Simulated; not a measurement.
# Geometry relaxation of Sn8PH3O16 (part 1 of 3)

Sn8PH3O16 (slab, 28 atoms in the cell), computed with DFT PBE+D3(BJ), scalar-relativistic, plane waves, PAW, no spin polarisation.

The structure derives from an entry of the Crystallography Open Database. The input holds or restrains some coordinates. Forces given for the steps count only the free coordinates. It belongs to a series of runs on one base structure; here: 1 PH3 a cell, flat, over a top O site.

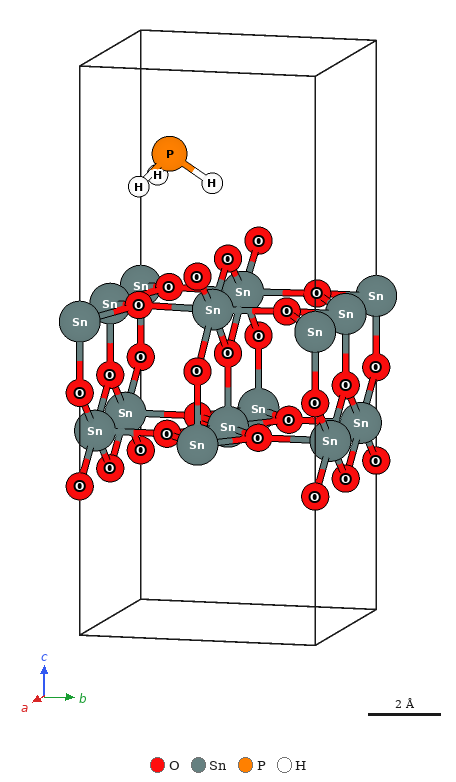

*The input geometry (ball-and-stick view of the cell of the calculation, with the vacuum cut short, seen slightly off an axis). An atom can appear more than once, as a periodic image.*

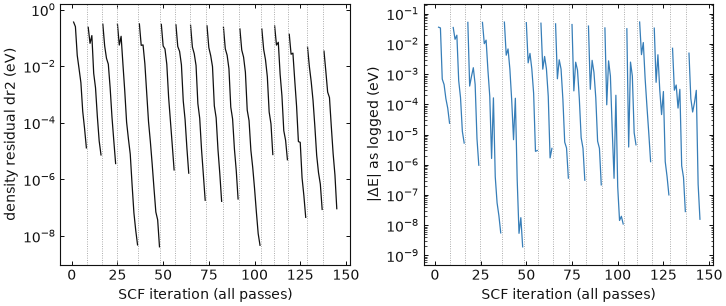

*Convergence of the self-consistent field: density residual dr2 and size of the energy change against the SCF iteration. The dotted lines part the SCF passes of the relaxation: geometry steps, rejected trials and re-solves on a re-selected basis.*

The 16 passes take 7 to 12 iterations each, 145 in all.

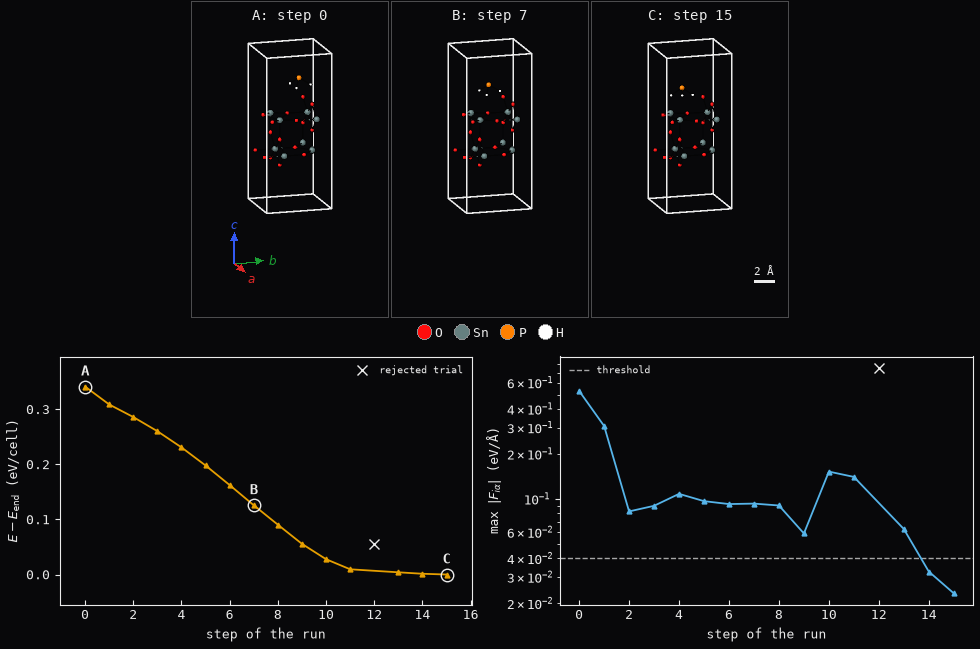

*Frames of the restrained relaxation (ball-and-stick view of the cell of the calculation, with the vacuum cut short (origin shifted), seen slightly off an axis) above the curves, on which the letters mark them (the first geometry is step 0 here and step 1 in the log).*

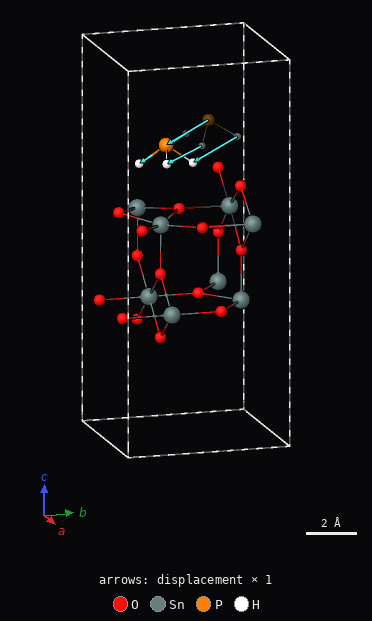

*Start (faint) and end (solid) with the displacements as teal arrows, at true length (ball-and-stick view of the cell of the calculation, with the vacuum cut short (origin shifted), seen slightly off an axis).*

The atom that moves furthest is H28 (2.24 Å). By element the largest moves are H 2.24 Å, P 2.00 Å, O 0.06 Å, Sn 0.03 Å. The cell doesn't change. Among the contacts that change: O12–Sn16 2.007 → 2.035 Å, P25–H27 1.453 → 1.426 Å, O11–Sn15 2.007 → 1.987 Å, O13–Sn17 2.195 → 2.178 Å. Among the angles that change: H26–P25–H28 93.8° → 97.8°, O19–Sn16–O22 165.1° → 169.0°, O20–Sn16–O21 165.1° → 168.0°. After 15 geometry steps the energy has fallen by 0.341 eV per cell of the calculation. The largest force component goes from 0.53 to 0.023 eV/Å. The line search rejected the trial step at point 12 (counted from 0) and went back. (Atoms are counted from 1 in the order of the input.)

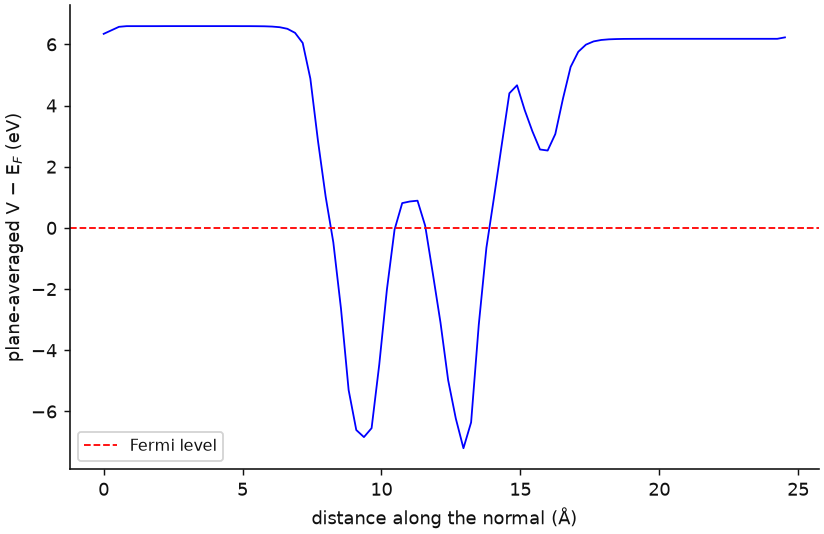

*Plane average of the electrostatic potential energy of an electron across the cell, from the Fermi level.*

The vacuum level lies 6.18 eV above the Fermi level on the upper side and 6.59 eV on the lower.

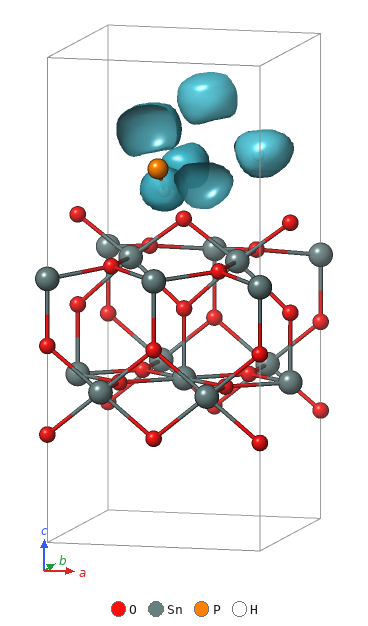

*Isosurface of the ELF at 0.9 (cyan), seen slightly off an axis. Only the valence region is drawn (cores and ρ < 0.01 e/Å³ removed). Sticks mark near contacts.*

Profiles from the grid: P–H (1.43 Å): the ELF climbs to about 1 towards the hydrogen, as it does in any bond to H (a covalent bond by its length). Sn–O (1.99 Å): the ELF is about 0.25 at the midpoint. The fields are those of the smooth PAW valence density.

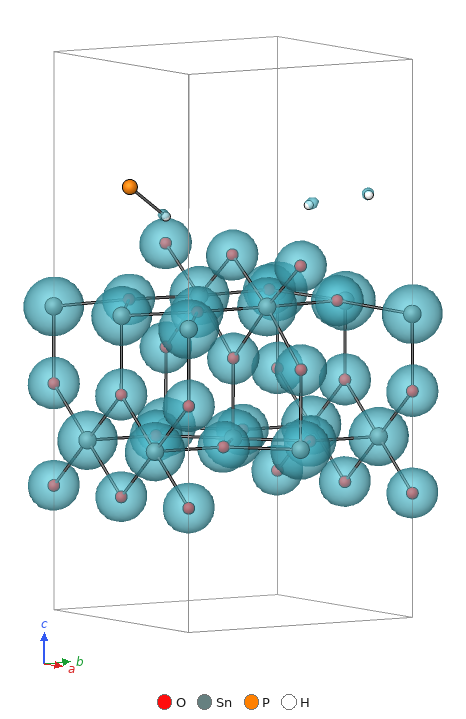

*Isosurface of the valence pseudo-density at 1.5 e/Å³ (cyan), seen at an oblique angle. Sticks mark near contacts.*

At this value the density breaks into separate islands; it holds about 60 % of the electrons treated as valence (semicore included). It is pinched off along the P–H (1.43 Å), Sn–O (1.99 Å), Sn–O (2.03 Å) and Sn–O (2.08 Å) contacts. On the grid the lowest density along these lines, outside the cores, is 0.99 e/Å³ (P–H, 1.43 Å), 0.78 e/Å³ (Sn–O, 1.99 Å), 0.71 e/Å³ (Sn–O, 2.03 Å) and 0.62 e/Å³ (Sn–O, 2.08 Å).

The input that produced these results follows, with the program's output.

**The input**
```yaml
crystal:
  lattice:
    - [6.4600897835, 0.0, 0.0]
    - [0.0, 6.7788694117, 0.0]
    - [0.0, 0.0, 24.7979813034]
  atoms:
    - { symbol: O, position: [0.0, 0.0, 0.322606905] }
    - { symbol: O, position: [0.5, 0.0, 0.322606905] }
    - { symbol: Sn, position: [0.0, 0.5, 0.3755819147] }
    - { symbol: Sn, position: [0.5, 0.5, 0.3755819147] }
    - { symbol: Sn, position: [0.25, 0.0, 0.3755819147] }
    - { symbol: Sn, position: [0.75, 0.0, 0.3755819147] }
    - { symbol: O, position: [0.25, 0.3062105612, 0.3755819147] }
    - { symbol: O, position: [0.75, 0.3062105612, 0.3755819147] }
    - { symbol: O, position: [0.25, 0.6937894388, 0.3755819147] }
    - { symbol: O, position: [0.75, 0.6937894388, 0.3755819147] }
    - { symbol: O, position: [0.0, 0.0, 0.4285569244] }
    - { symbol: O, position: [0.5, 0.0, 0.4285569244] }
    - { symbol: O, position: [0.0, 0.5, 0.458743863] }
    - { symbol: O, position: [0.5, 0.5, 0.458743863] }
    - { symbol: Sn, position: [0.0, 0.0, 0.5094779782] }
    - { symbol: Sn, position: [0.5, 0.0, 0.5094779782] }
    - { symbol: Sn, position: [0.25, 0.5, 0.5186925157] }
    - { symbol: Sn, position: [0.75, 0.5, 0.5186925157] }
    - { symbol: O, position: [0.25, 0.8141517317, 0.520285322] }
    - { symbol: O, position: [0.75, 0.8141517317, 0.520285322] }
    - { symbol: O, position: [0.25, 0.1858482683, 0.520285322] }
    - { symbol: O, position: [0.75, 0.1858482683, 0.520285322] }
    - { symbol: O, position: [0.0, 0.5, 0.5663810101] }
    - { symbol: O, position: [0.5, 0.5, 0.5663810101] }
    - { symbol: P, position: [0.5842389238, 0.2735708043, 0.6861972146] }
    - { symbol: H, position: [0.5810694716, 0.4542256485, 0.6546946503] }
    - { symbol: H, position: [0.75, 0.1858482683, 0.6546946503] }
    - { symbol: H, position: [0.4216424529, 0.1806181518, 0.6546946503] }
basis:
  ecutwfc: 420
kpoints:
  mp_grid: { grid: [3, 2, 1] }
hamiltonian:
  xc: pbe
  dispersion: d3bj
scf:
  occupations: { method: gaussian, width: 0.05 }
output:
  forces: true
  eigenvalues: true
  write_density: true
  write_potential: true
  elf: true
  volumetric_format: npy
relax:
  adjacent_minimum: "off"
  f_tol: 0.04
  max_steps: 100
  constraints: [{ sites: [0, 1, 2, 3, 4, 5, 6, 7, 8, 9, 10, 11] }]
efield:
  axis: 3
  dipole_correction: true
  ramp_width: 0.04
```

Launch command:
```bash
dft run input.yaml --threads 4 --pin off --max-ram 10240MiB --backend cpu --events-out ev --progress --plain --runs-dir out
```

**Output**
```
Engine: dft, aarch64-unknown-linux-gnu
Pseudopotentials: kind: paw
Pseudopotential: O, paw, valence charge 6, recommended cutoff 420 eV (normal), O.paw
Pseudopotential: Sn, paw, valence charge 14, recommended cutoff 420 eV (normal), Sn.paw
Pseudopotential: P, paw, valence charge 5, recommended cutoff 420 eV (normal), P.paw
Pseudopotential: H, paw, valence charge 1, recommended cutoff 420 eV (normal), H.paw
Functional definition: PBE
  parameter kappa = 0.804
  parameter beta = 0.06672455060314922
  exchange = pbe_x(kappa = kappa, mu = beta*pi^2/3)
  correlation = pbe_c(beta = beta)
Crystal: 28 atoms, lattice volume = 1085.956 Å³
Basis set: ecut = 420 eV, 21257 PW (Γ), exchange–correlation on 90×96×360 points (8 copies of the dense FFT grid, shifted against one another)
Bands: 136, of which v1, the nominal top of the filled ones, is band 108 counted from 1 (107 counted from 0)
Symmetry: 1 space group operations
Space group: P1 (ITA 1), of the structure as read, at distance tolerance 1.0e-4 Å
k-points: 4 of 6 (time reversal used)
Non-local potential: O, projectors of the file, l = 0: 2, l = 1: 2, l = 2: 1
Non-local potential: Sn, projectors of the file, l = 0: 2, l = 1: 2, l = 2: 2, l = 3: 2
Non-local potential: P, projectors of the file, l = 0: 2, l = 1: 2, l = 2: 2
Non-local potential: H, projectors of the file, l = 0: 2, l = 1: 1
PAW form: soft (Blöchl's): semilocal exchange-correlation on the pseudo side does not see the compensation charge
PAW one-centre angular grid: O, 110 points (default); XC on 64 Gauss nodes
PAW one-centre angular grid: Sn, 590 points (default); XC on 64 Gauss nodes
PAW one-centre angular grid: P, 110 points (default); XC on 64 Gauss nodes
PAW one-centre angular grid: H, 110 points (default); XC on 64 Gauss nodes
Initial density: superposition of atomic densities (neutral atoms: chi_scale 0, normalization atom), corrected by the library's trained network
Initial wavefunctions: pseudopotential atomic-orbital guess
Functional: x = pbe(κ = 0.804, μ = 0.2195149727645171), c = pbe(β = 0.06672455060314922)
SCF iter   1: F=—  HF=-58072.625772 eV  |F-HF|=—  |Δ(HF+E_count)|=         —  Δρ=3.47e-3  dr2=3.63e-1  ethr=1.77e-3  p=0.139 e·Å  D=2.31e-2 V/Å  ΔV_dip=-0.57 eV  dr2_dipole=3.12e-2  V_vac-E_F(+/−)=5.98/6.55 eV  ⟨swp⟩=7.2  Hψ=2397  notcnv=0  defer=56
efield: sawtooth ramp at fractional position 0.9844 (placed from the atoms, in the widest stretch of the axis that holds none; the zero of the levels goes with the place), width 0.0400; the density the first Hamiltonian is built on has a dipole p = 0.139 e·Å; the dipole correction subtracts the counter field D = 2.31e-2 V/Å, which shifts the + side's vacuum level by -0.57 eV against the − side's; the planar-averaged density in the ramp window peaks in size at 3.2e-5 e/Å³
preconditioner: auto → Resta (q_TF=auto, 2.084 Å⁻¹)  ε∞=1.9  [insulator: Δε(μ)=0.625 eV  Ē_g=17.675 eV  σ=0.050 eV  W_gap=1.00  n_scr=152 (ndim 8)  ℏωp=16.6 eV  f_vac=0.640  D(μ)=0.00/eV (n_scr^D=0)  ε∞_Penn≈1.9  vacuum switching on, ρ_ref=2.3e-2 e/Å³]
SCF iter   2: F=—  HF=-58072.590090 eV  |F-HF|=—  |Δ(HF+E_count)|=   3.57e-2  Δρ=4.24e-3  dr2=2.50e-1  ethr=1.68e-4  p=-0.072 e·Å  D=-1.20e-2 V/Å  ΔV_dip=0.30 eV  dr2_dipole=9.72e-3  V_vac-E_F(+/−)=6.67/6.37 eV  ⟨swp⟩=2.5  Hψ=877  notcnv=0  defer=88
SCF iter   3: F=—  HF=-58072.556325 eV  |F-HF|=—  |Δ(HF+E_count)|=   3.38e-2  Δρ=1.14e-3  dr2=2.41e-2  ethr=1.16e-4  p=-0.002 e·Å  D=-3.07e-4 V/Å  ΔV_dip=0.01 eV  dr2_dipole=2.22e-3  V_vac-E_F(+/−)=6.55/6.55 eV  ⟨swp⟩=2.0  Hψ=742  notcnv=0  defer=88
SCF iter   4: F=—  HF=-58072.555640 eV  |F-HF|=—  |Δ(HF+E_count)|=   6.85e-4  Δρ=6.04e-4  dr2=8.04e-3  ethr=1.12e-5  p=-0.049 e·Å  D=-8.22e-3 V/Å  ΔV_dip=0.20 eV  dr2_dipole=2.03e-3  V_vac-E_F(+/−)=6.67/6.46 eV  ⟨swp⟩=2.2  Hψ=742  notcnv=0  defer=87
SCF iter   5: F=—  HF=-58072.555188 eV  |F-HF|=—  |Δ(HF+E_count)|=   4.52e-4  Δρ=4.21e-4  dr2=2.61e-3  ethr=3.72e-6  p=-0.027 e·Å  D=-4.55e-3 V/Å  ΔV_dip=0.11 eV  dr2_dipole=4.37e-4  V_vac-E_F(+/−)=6.65/6.53 eV  ⟨swp⟩=2.0  Hψ=669  notcnv=0  defer=87
SCF iter   6: F=—  HF=-58072.555035 eV  |F-HF|=—  |Δ(HF+E_count)|=   1.53e-4  Δρ=1.64e-4  dr2=2.53e-4  ethr=1.21e-6  p=-0.035 e·Å  D=-5.77e-3 V/Å  ΔV_dip=0.14 eV  dr2_dipole=2.23e-6  V_vac-E_F(+/−)=6.66/6.52 eV  ⟨swp⟩=2.0  Hψ=619  notcnv=0  defer=87
SCF iter   7: F=—  HF=-58072.555110 eV  |F-HF|=—  |Δ(HF+E_count)|=   7.50e-5  Δρ=6.87e-5  dr2=6.33e-5  ethr=1.17e-7  p=-0.034 e·Å  D=-5.66e-3 V/Å  ΔV_dip=0.14 eV  dr2_dipole=1.36e-5  V_vac-E_F(+/−)=6.66/6.52 eV  ⟨swp⟩=2.0  Hψ=639  notcnv=0  defer=87
SCF iter   8: F=-58072.555127 eV  HF=-58072.555134 eV  |F-HF|=6.87e-6  |Δ(HF+E_count)|=   2.37e-5  Δρ=3.49e-5  dr2=1.30e-5  ethr=1.85e-8  p=-0.036 e·Å  D=-5.96e-3 V/Å  ΔV_dip=0.15 eV  dr2_dipole=5.19e-9  V_vac-E_F(+/−)=6.67/6.52 eV  ⟨swp⟩=30.5  Hψ=7664  notcnv=0
SCF 1 converged in 8 iterations: F = -58072.555127 eV  dr2 = 1.30e-5
  greatest PAW one-centre occupation: 0.996 electrons in one spin orbital (limit 2), on the Sn atom at site 15 (counted from 0), in its partial waves of l = 2
relax step   1: F+E_penalty+E_count = -58072.55512678 eV  Δ(F+E_penalty+E_count) = +0.000e0 eV  max|allowed force component| = 5.285e-1 eV/Å  Δτ_max = 0.0000 Å  (8 SCF iters, dr2 threshold 4.00e-5 eV, accepted)
Initial density: handed on by an earlier stage of this run
Initial wavefunctions: those handed on with the density
iter 1 solved again at ethr=1.06e-4 eV; its pass at ethr=3.10e-3 eV (dr2=2.28e-1 eV) is discarded
```

Time and hardware: the PBE+D3(BJ) relaxation behind this (28 atoms in its input) took 8.1 min of wall time on 4 threads of Arm Neoverse V2, with a peak memory of 2.4 GiB. The host was shared, so the time is rough. The program was a development build.
